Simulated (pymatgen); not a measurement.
# What a change of the lattice constants does to the lines of Cs₄Fe₃F₁₀

Cs₄Fe₃F₁₀ in the orthorhombic space group Cmce, a = 6.298 Å, b = 14.613 Å and c = 14.114 Å. Kinematic patterns for X-rays of 0.6199 Å, computed for this cell and for copies with all axes scaled by −1.0 % and +1.0 %.

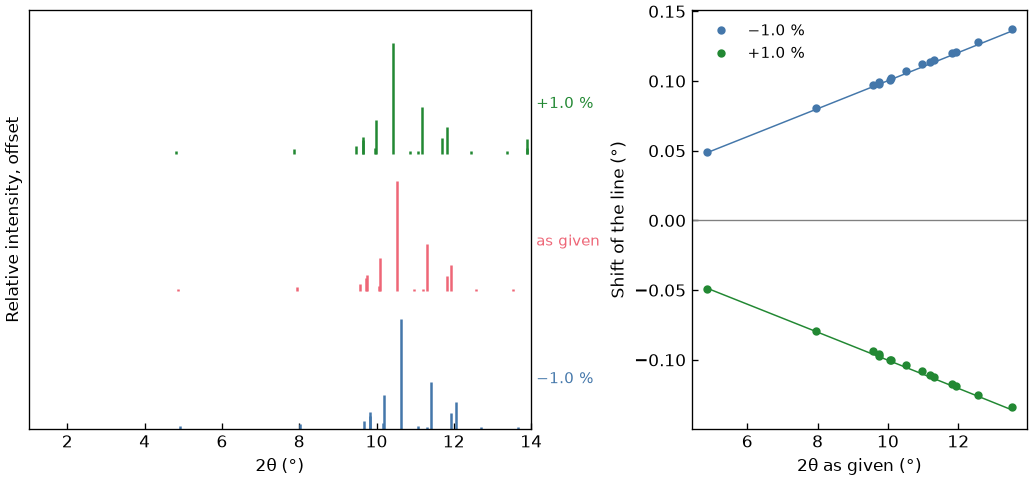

When every axis shrinks by 1.0 %, (020) at 4.86° moves by 0.05° and (025) at 13.52° by 0.14°. Differentiating Bragg's law gives Δ(2θ) = −2 tan θ · Δd/d (the curves on the right), so the same strain shifts lines at high angles most. That's why lattice constants are best taken from them.

Run times and hardware (pymatgen, X-ray powder pattern, Cs4Fe3F10): 3 runs, 2.3 to 2.4 s each, on 1 thread of Arm Neoverse N1, shared host.
